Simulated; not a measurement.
# Vibrational spectrum of crystalline TiC

TiC in the cubic space group Fm3̄m, with a = 4.261 Å. The phonons were computed with LDA by linear response on a 4 × 4 × 4 mesh of wavevectors, at the computed lattice constants. Acoustic and optical branches have colours of their own. The density of states beside it is slightly smoothed.

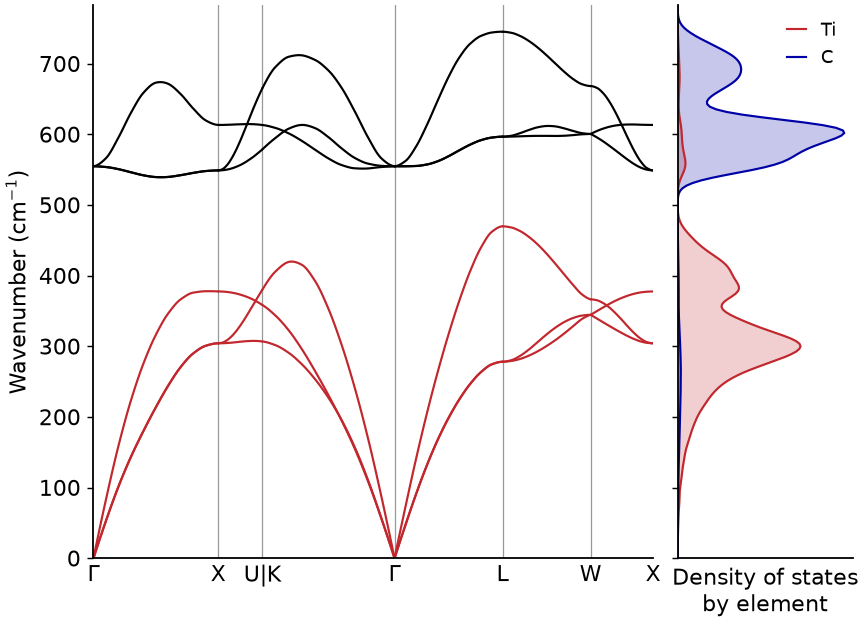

The top of the dispersion is 745 cm⁻¹, reached at L. A gap from 470 to 540 cm⁻¹ parts the acoustic from the optical branches. Ti has most of the kinetic energy under the gap (about 95 %), C over it (about 95 %). The density of states peaks near 602 cm⁻¹; half of all modes lie below 470 cm⁻¹. The slopes of the acoustic branches next to Γ give speeds of sound towards X of 6.8 km/s for the two transverse waves and 10.6 km/s for the longitudinal one. Along Γ–X, for example, the two lowest branches coincide: they are the transverse acoustic pair, which reaches 304 cm⁻¹ at X. At 300 K the thermal energy kT corresponds to 209 cm⁻¹; the harmonic heat capacity then reaches 67 % of the classical 3R per mole of atoms. The zero-point energy comes to 87 meV per atom.

Run time: 1.7 min on 8 threads of Arm Neoverse V2, shared host (DFPT phonons, LDA, TiC, 2 atoms, k-mesh 16×16×16, cutoff 420 eV, q-mesh 4×4×4).
